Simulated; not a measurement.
**Geometry relaxation of Rb$_{3}$LuF$_{6}$ (part 1 of 3)**

The run: geometry relaxation of Rb$_{3}$LuF$_{6}$ (P1, 20 atoms in the cell). Method and program: DFT PBEsol, scalar-relativistic, plane waves, PAW, no spin polarisation.

The structure derives from a Materials Project entry. It belongs to a series of runs on one base structure; here: the perfect supercell shaken and relaxed. Figures and captions count atoms from 1; the log counts them from 0 in places.

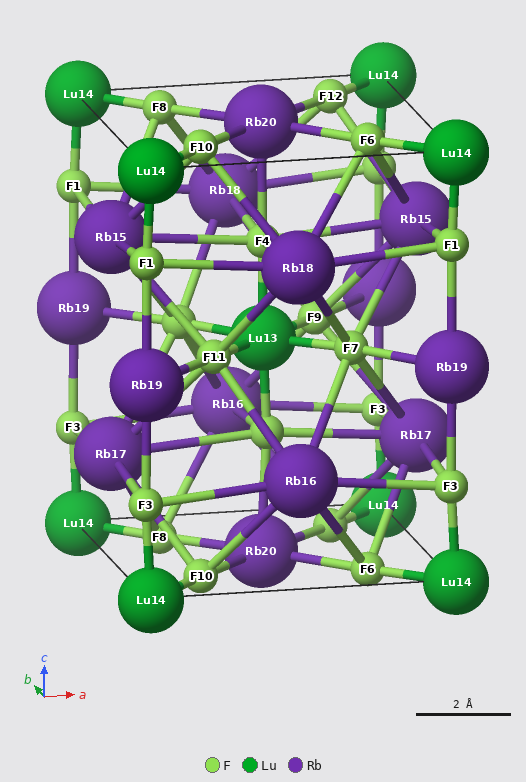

Figure 1. The starting structure (ball-and-stick view of the cell of the calculation, seen slightly off an axis; atoms are numbered from 1 in the order of the input).

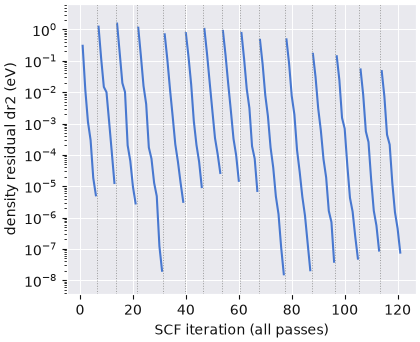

Figure 2. Convergence of the self-consistent field: density residual dr2 against the SCF iteration. The dotted lines part the SCF passes of the relaxation: geometry steps, rejected trials and re-solves on a re-selected basis. The 15 passes take 6 to 10 iterations each, 121 in all.

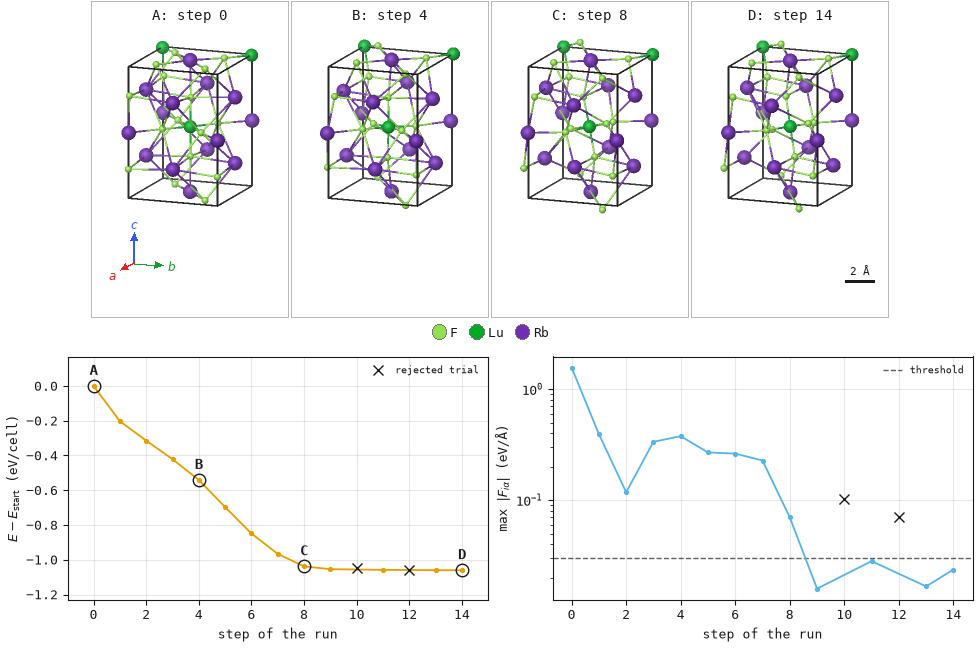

Figure 3. Frames of the relaxation (ball-and-stick view of the cell of the calculation, seen slightly off an axis) above the curves, on which the letters mark them (the first geometry is step 0 here and step 1 in the log).

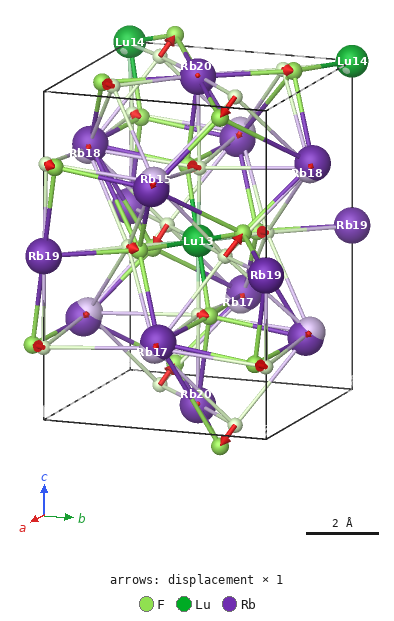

Figure 4. Start (faint) and end (solid) with the displacements as red arrows, at true length (ball-and-stick view of the cell of the calculation, seen slightly off an axis). The atom that moves furthest is F9 (0.82 Å). Largest moves by element: F 0.82 Å, Rb 0.21 Å, Lu 0.07 Å. The cell stays as it was. Among the contacts that change: F9–Rb18 3.441 → 2.768 Å, F9–Rb17 3.326 → 3.970 Å, F4–Rb18 3.324 → 3.955 Å, F10–Rb18 3.332 → 3.957 Å. Among the angles that change: Lu14–F12–Rb20 179.2° → 143.2°, Lu14–F10–Rb20 177.9° → 143.2°, Lu13–F11–Rb19 177.2° → 143.1°. The space group stays P1 (No. 1). The energy falls by 1.060 eV per cell of the calculation in 14 geometry steps. Largest force component: 1.6 eV/Å at the start, 0.024 eV/Å at the end. The line search rejected the trial steps at points 10, 12 (counted from 0) and went back. (Atoms are counted from 1 in the order of the input.)

The input that produced these results follows, with the program's output.

The input
```yaml
crystal:
  lattice:
    - [0.0, -4.7308285001, 4.7308285001]
    - [0.0, 4.7308285001, 4.7308285001]
    - [-9.4616570003, 0.0, 0.0]
  atoms:
    - { symbol: F, position: [-0.0007630305, 0.0098493676, 0.7795433426] }
    - { symbol: F, position: [0.511488491, 0.5057314099, 0.2749824479] }
    - { symbol: F, position: [-0.0067223896, 0.9955917969, 0.2193181011] }
    - { symbol: F, position: [0.49842813, 0.5055125308, 0.720794492] }
    - { symbol: F, position: [0.2748929417, 0.7222476076, 0.5022439228] }
    - { symbol: F, position: [0.7749272414, 0.2231698954, -0.0049930764] }
    - { symbol: F, position: [0.7333374856, 0.2762293813, 0.5030241869] }
    - { symbol: F, position: [0.2251914899, 0.7762040094, -0.0053520356] }
    - { symbol: F, position: [0.7170083525, 0.7059224232, 0.4968227626] }
    - { symbol: F, position: [0.2271295196, 0.2226958943, 0.002374124] }
    - { symbol: F, position: [0.2836992259, 0.2774102616, 0.5009523749] }
    - { symbol: F, position: [0.7844442385, 0.7771024733, -0.0034335579] }
    - { symbol: Lu, position: [0.4968416496, 0.4989155064, 0.4964177713] }
    - { symbol: Lu, position: [0.0107032339, -0.0013549792, 0.9955630663] }
    - { symbol: Rb, position: [-0.0004886555, 0.4961102604, 0.7528299349] }
    - { symbol: Rb, position: [0.5035855674, 0.0052254768, 0.2508886961] }
    - { symbol: Rb, position: [-0.0013081072, 0.4978420763, 0.2472724657] }
    - { symbol: Rb, position: [0.4932348827, 0.0006728321, 0.7494020279] }
    - { symbol: Rb, position: [-0.0025905125, 1.0003324033, 0.4970433889] }
    - { symbol: Rb, position: [0.4897433972, 0.4942497774, 0.0008816012] }
basis:
  ecutwfc: 420
  xc_grid: 2
kpoints:
  mp_grid: { grid: [2, 2, 2], shift: [0.5, 0.5, 0.5] }
hamiltonian:
  xc: pbesol
scf:
  occupations: { method: gaussian, width: 0.02 }
output:
  forces: true
  stress: false
  eigenvalues: true
relax:
  adjacent_minimum: "off"
  f_tol: 0.03
  max_steps: 25
```

Command:
```bash
dft run input.yaml --threads 8 --pin off --max-ram 14336MiB --backend cpu --events-out ev --progress --plain --runs-dir out
```

What the program printed
```
Engine: dft, aarch64-unknown-linux-gnu
Pseudopotentials: kind: paw
Pseudopotential: F, paw, valence charge 7, recommended cutoff 420 eV (normal), F.paw
Pseudopotential: Lu, paw, valence charge 25, recommended cutoff 420 eV (normal), Lu.paw
Pseudopotential: Rb, paw, valence charge 9, recommended cutoff 420 eV (normal), Rb.paw
Functional definition: PBEsol
  exchange = pbesol_x
  correlation = pbesol_c
Crystal: 20 atoms, lattice volume = 423.518 Å³
Basis set: ecut = 420 eV, 8247 PW (Γ), exchange–correlation on 90×90×128 points (8 copies of the dense FFT grid, shifted against one another)
Bands: 114, of which v1, the nominal top of the filled ones, is band 94 counted from 1 (93 counted from 0)
Symmetry: 1 space group operations
Space group: P1 (ITA 1), of the structure as read, at distance tolerance 7.5e-5 Å
k-points: 4 of 8 (time reversal used)
Non-local potential: F, projectors of the file, l = 0: 2, l = 1: 2, l = 2: 1
Non-local potential: Lu, projectors of the file, l = 0: 3, l = 1: 2, l = 2: 2, l = 3: 3
Non-local potential: Rb, projectors of the file, l = 0: 3, l = 1: 2, l = 2: 2
PAW form: soft (Blöchl's): semilocal exchange-correlation on the pseudo side does not see the compensation charge
PAW frozen core: F, regenerated for the run's functional, and the local potential with it (the file was generated under x = pbe(κ = 0.804, μ = 0.2195149727645171), c = pbe(β = 0.06672455060314922))
PAW frozen core: Lu, regenerated for the run's functional, and the local potential with it (the file was generated under x = pbe(κ = 0.804, μ = 0.2195149727645171), c = pbe(β = 0.06672455060314922))
PAW frozen core: Rb, regenerated for the run's functional, and the local potential with it (the file was generated under x = pbe(κ = 0.804, μ = 0.2195149727645171), c = pbe(β = 0.06672455060314922))
PAW one-centre angular grid: F, 110 points (default); XC on 64 Gauss nodes
PAW one-centre angular grid: Lu, 590 points (default); XC on 64 Gauss nodes
PAW one-centre angular grid: Rb, 110 points (default); XC on 64 Gauss nodes
Initial density: superposition of atomic densities (neutral atoms: chi_scale 0, normalization atom), corrected by the library's trained network
Initial wavefunctions: pseudopotential atomic-orbital guess
Functional: x = pbesol(κ = 0.804, μ = 0.12345679012345678), c = pbesol(β = 0.046)
SCF iter   1: F=—  HF=-58161.309938 eV  |F-HF|=—  |Δ(HF+E_count)|=         —  Δρ=1.05e-2  dr2=3.02e-1  ethr=1.77e-3  ⟨swp⟩=7.0  Hψ=1978  notcnv=0  defer=13
preconditioner: auto → Resta (q_TF=auto, 2.383 Å⁻¹)  ε∞=3.3  [insulator: Δε(μ)=5.416 eV  Ē_g=15.969 eV  σ=0.020 eV  W_gap=1.00  n_scr=98 (ndim 8)  ℏωp=24.5 eV  f_vac=0.184  D(μ)=0.00/eV (n_scr^D=0)  ε∞_Penn≈3.3]
SCF iter   2: F=—  HF=-58161.235243 eV  |F-HF|=—  |Δ(HF+E_count)|=   7.47e-2  Δρ=2.57e-3  dr2=1.18e-2  ethr=1.61e-4  ⟨swp⟩=2.2  Hψ=880  notcnv=0  defer=49
SCF iter   3: F=—  HF=-58161.233319 eV  |F-HF|=—  |Δ(HF+E_count)|=   1.92e-3  Δρ=6.55e-4  dr2=1.13e-3  ethr=6.30e-6  ⟨swp⟩=2.0  Hψ=758  notcnv=0  defer=49
SCF iter   4: F=—  HF=-58161.233805 eV  |F-HF|=—  |Δ(HF+E_count)|=   4.86e-4  Δρ=2.97e-4  dr2=2.95e-4  ethr=6.01e-7  ⟨swp⟩=2.0  Hψ=779  notcnv=0  defer=49
iter 5 did not close the SCF: its close was put off for the readings that it lacked (scf_convergence_deferred on its scf_iter line)
SCF iter   5: F=-58161.233778 eV  HF=-58161.233765 eV  |F-HF|=1.35e-5  |Δ(HF+E_count)|=   4.06e-5  Δρ=7.12e-5  dr2=1.85e-5  ethr=1.57e-7  ⟨swp⟩=2.0  Hψ=783  notcnv=0  defer=49
SCF iter   6: F=-58161.233780 eV  HF=-58161.233783 eV  |F-HF|=3.02e-6  |Δ(HF+E_count)|=   1.86e-5  Δρ=4.34e-5  dr2=5.13e-6  ethr=9.86e-9  ⟨swp⟩=10.0  Hψ=2606  notcnv=0
SCF 1 converged in 6 iterations: F = -58161.233780 eV  dr2 = 5.13e-6
  greatest PAW one-centre occupation: 0.998 electrons in one spin orbital (limit 2), on the Lu atom at site 12 (counted from 0), in its partial waves of l = 0
relax step   1: F+E_penalty+E_count = -58161.23378032 eV  Δ(F+E_penalty+E_count) = +0.000e0 eV  max|allowed force component| = 1.567e0 eV/Å  Δτ_max = 0.0000 Å  (6 SCF iters, dr2 threshold 2.25e-5 eV, accepted)
Initial density: handed on by an earlier stage of this run
Initial wavefunctions: those handed on with the density
iter 1 solved again at ethr=6.39e-4 eV; its pass at ethr=3.10e-3 eV (dr2=1.20e0 eV) is discarded
SCF iter   1: F=—  HF=-58161.839305 eV  |F-HF|=—  |Δ(HF+E_count)|=         —  Δρ=1.76e-2  dr2=1.23e0  ethr=6.39e-4  ⟨swp⟩=1.0  Hψ=1741  notcnv=0  defer=51
preconditioner: auto → Resta (q_TF=auto, 2.383 Å⁻¹)  ε∞=3.3  [insulator: Δε(μ)=5.636 eV  Ē_g=16.022 eV  σ=0.020 eV  W_gap=1.00  n_scr=98 (ndim 8)  ℏωp=24.5 eV  f_vac=0.182  D(μ)=0.00/eV (n_scr^D=0)  ε∞_Penn≈3.3]
SCF iter   2: F=—  HF=-58161.462742 eV  |F-HF|=—  |Δ(HF+E_count)|=   3.77e-1  Δρ=5.22e-3  dr2=1.16e-1  ethr=6.39e-4  ⟨swp⟩=5.0  Hψ=782  notcnv=0  defer=51
SCF iter   3: F=—  HF=-58161.435161 eV  |F-HF|=—  |Δ(HF+E_count)|=   2.76e-2  Δρ=2.60e-3  dr2=1.47e-2  ethr=6.15e-5  ⟨swp⟩=4.8  Hψ=841  notcnv=0  defer=64
SCF iter   4: F=—  HF=-58161.443103 eV  |F-HF|=—  |Δ(HF+E_count)|=   7.94e-3  Δρ=2.04e-3  dr2=1.00e-2  ethr=7.80e-6  ⟨swp⟩=3.5  Hψ=894  notcnv=0  defer=64
SCF iter   5: F=—  HF=-58161.436505 eV  |F-HF|=—  |Δ(HF+E_count)|=   6.60e-3  Δρ=6.34e-4  dr2=1.14e-3  ethr=5.35e-6  ⟨swp⟩=2.0  Hψ=815  notcnv=0  defer=64
SCF iter   6: F=—  HF=-58161.436125 eV  |F-HF|=—  |Δ(HF+E_count)|=   3.80e-4  Δρ=1.30e-4  dr2=1.23e-4  ethr=6.08e-7  ⟨swp⟩=2.0  Hψ=870  notcnv=0  defer=64
SCF iter   7: F=-58161.436151 eV  HF=-58161.436148 eV  |F-HF|=2.91e-6  |Δ(HF+E_count)|=   2.30e-5  Δρ=4.78e-5  dr2=1.27e-5  ethr=5.32e-8  ⟨swp⟩=10.8  Hψ=2622  notcnv=0
SCF 2 converged in 7 iterations: F = -58161.436151 eV  dr2 = 1.27e-5
[... from here on the iterations of each SCF are left out, up to the last one ...]
relax step   2: F+E_penalty+E_count = -58161.43615114 eV  Δ(F+E_penalty+E_count) = -2.024e-1 eV  max|allowed force component| = 3.936e-1 eV/Å  Δτ_max = 0.1309 Å  (7 SCF iters, dr2 threshold 1.00e-4 eV, accepted)
preconditioner: auto → Resta (q_TF=auto, 2.383 Å⁻¹)  ε∞=3.3  [insulator: Δε(μ)=5.715 eV  Ē_g=16.026 eV  σ=0.020 eV  W_gap=1.00  n_scr=98 (ndim 8)  ℏωp=24.5 eV  f_vac=0.187  D(μ)=0.00/eV (n_scr^D=0)  ε∞_Penn≈3.3]
SCF 3 converged in 8 iterations: F = -58161.548509 eV  dr2 = 2.82e-6
relax step   3: F+E_penalty+E_count = -58161.54850857 eV  Δ(F+E_penalty+E_count) = -1.124e-1 eV  max|allowed force component| = 1.178e-1 eV/Å  Δτ_max = 0.2000 Å  (8 SCF iters, dr2 threshold 9.68e-6 eV, accepted)
preconditioner: auto → Resta (q_TF=auto, 2.383 Å⁻¹)  ε∞=3.3  [insulator: Δε(μ)=5.721 eV  Ē_g=16.039 eV  σ=0.020 eV  W_gap=1.00  n_scr=98 (ndim 8)  ℏωp=24.5 eV  f_vac=0.195  D(μ)=0.00/eV (n_scr^D=0)  ε∞_Penn≈3.3]
SCF 4 converged in 10 iterations: F = -58161.654871 eV  dr2 = 2.01e-8
relax step   4: F+E_penalty+E_count = -58161.65487089 eV  Δ(F+E_penalty+E_count) = -1.064e-1 eV  max|allowed force component| = 3.358e-1 eV/Å  Δτ_max = 0.2000 Å  (10 SCF iters, accepted)
preconditioner: auto → Resta (q_TF=auto, 2.383 Å⁻¹)  ε∞=3.3  [insulator: Δε(μ)=5.786 eV  Ē_g=16.061 eV  σ=0.020 eV  W_gap=1.00  n_scr=98 (ndim 8)  ℏωp=24.5 eV  f_vac=0.202  D(μ)=0.00/eV (n_scr^D=0)  ε∞_Penn≈3.3]
SCF 5 converged in 8 iterations: F = -58161.774917 eV  dr2 = 3.18e-6
relax step   5: F+E_penalty+E_count = -58161.77491666 eV  Δ(F+E_penalty+E_count) = -1.200e-1 eV  max|allowed force component| = 3.774e-1 eV/Å  Δτ_max = 0.1945 Å  (8 SCF iters, dr2 threshold 1.01e-5 eV, accepted)
preconditioner: auto → Resta (q_TF=auto, 2.383 Å⁻¹)  ε∞=3.3  [insulator: Δε(μ)=5.816 eV  Ē_g=16.058 eV  σ=0.020 eV  W_gap=1.00  n_scr=98 (ndim 8)  ℏωp=24.5 eV  f_vac=0.204  D(μ)=0.00/eV (n_scr^D=0)  ε∞_Penn≈3.3]
SCF 6 converged in 7 iterations: F = -58161.930705 eV  dr2 = 9.38e-6
relax step   6: F+E_penalty+E_count = -58161.93070515 eV  Δ(F+E_penalty+E_count) = -1.558e-1 eV  max|allowed force component| = 2.691e-1 eV/Å  Δτ_max = 0.2000 Å  (7 SCF iters, dr2 threshold 1.00e-4 eV, accepted)
preconditioner: auto → Resta (q_TF=auto, 2.383 Å⁻¹)  ε∞=3.3  [insulator: Δε(μ)=5.895 eV  Ē_g=16.062 eV  σ=0.020 eV  W_gap=1.00  n_scr=98 (ndim 8)  ℏωp=24.5 eV  f_vac=0.207  D(μ)=0.00/eV (n_scr^D=0)  ε∞_Penn≈3.3]
SCF 7 converged in 7 iterations: F = -58162.082698 eV  dr2 = 2.65e-5
relax step   7: F+E_penalty+E_count = -58162.08269828 eV  Δ(F+E_penalty+E_count) = -1.520e-1 eV  max|allowed force component| = 2.630e-1 eV/Å  Δτ_max = 0.2000 Å  (7 SCF iters, dr2 threshold 3.68e-5 eV, accepted)
preconditioner: auto → Resta (q_TF=auto, 2.383 Å⁻¹)  ε∞=3.3  [insulator: Δε(μ)=6.056 eV  Ē_g=16.080 eV  σ=0.020 eV  W_gap=1.00  n_scr=98 (ndim 8)  ℏωp=24.5 eV  f_vac=0.210  D(μ)=0.00/eV (n_scr^D=0)  ε∞_Penn≈3.3]
SCF 8 converged in 7 iterations: F = -58162.200179 eV  dr2 = 1.49e-5
relax step   8: F+E_penalty+E_count = -58162.20017920 eV  Δ(F+E_penalty+E_count) = -1.175e-1 eV  max|allowed force component| = 2.276e-1 eV/Å  Δτ_max = 0.1951 Å  (7 SCF iters, dr2 threshold 3.51e-5 eV, accepted)
preconditioner: auto → Resta (q_TF=auto, 2.383 Å⁻¹)  ε∞=3.3  [insulator: Δε(μ)=6.054 eV  Ē_g=16.094 eV  σ=0.020 eV  W_gap=1.00  n_scr=98 (ndim 8)  ℏωp=24.5 eV  f_vac=0.211  D(μ)=0.00/eV (n_scr^D=0)  ε∞_Penn≈3.3]
SCF 9 converged in 7 iterations: F = -58162.272041 eV  dr2 = 7.07e-6
relax step   9: F+E_penalty+E_count = -58162.27204105 eV  Δ(F+E_penalty+E_count) = -7.186e-2 eV  max|allowed force component| = 6.994e-2 eV/Å  Δτ_max = 0.2000 Å  (7 SCF iters, dr2 threshold 3.88e-5 eV, accepted)
preconditioner: auto → Resta (q_TF=auto, 2.383 Å⁻¹)  ε∞=3.3  [insulator: Δε(μ)=6.041 eV  Ē_g=16.104 eV  σ=0.020 eV  W_gap=1.00  n_scr=98 (ndim 8)  ℏωp=24.5 eV  f_vac=0.211  D(μ)=0.00/eV (n_scr^D=0)  ε∞_Penn≈3.3]
SCF 10 converged in 10 iterations: F = -58162.287982 eV  dr2 = 1.55e-8
```

The PBEsol relaxation behind this (20 atoms in its input) took 68 s of wall time on 8 threads of Arm Neoverse V2, with a peak memory of 1.2 GiB. The host was shared with other jobs. The program was a development build.
